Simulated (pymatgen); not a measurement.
# Simulated neutron powder pattern of NaIrO₃

NaIrO₃ is orthorhombic, space group Cmcm (No. 63). What is shown is a simulation from the crystal structure: neutrons of 1.594 Å, from 10° to 60°, kinematic theory, B factors of 0.9 to 1.9 Å². Lines under 0.5 % of the strongest are left out.

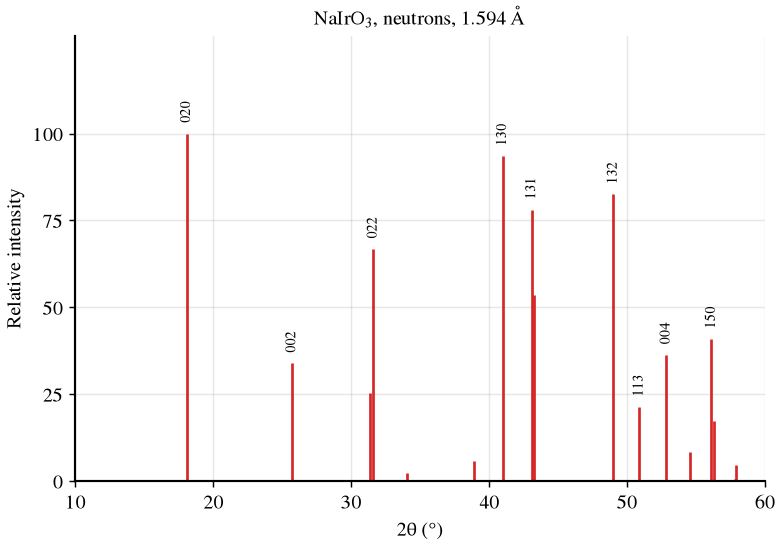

## Exercises

1. What d belongs to the highest line, at 2θ = 18.08°?
2. Where would the line at 31.41° stand with neutrons of 1.15 Å?

## Answers

1. d = λ / (2 sin θ) = 1.5940 / (2 × sin 9.040°) = 5.072 Å; the planes are (020).
2. The spacing stays at 2.945 Å, so sin θ = 1.15 / (2 × 2.945) = 0.1952 and 2θ = 22.5°.

Cost of the run (pymatgen, neutron powder pattern, NaIrO3): 1.4 s of wall time on 1 thread of Arm Neoverse V1, shared host.
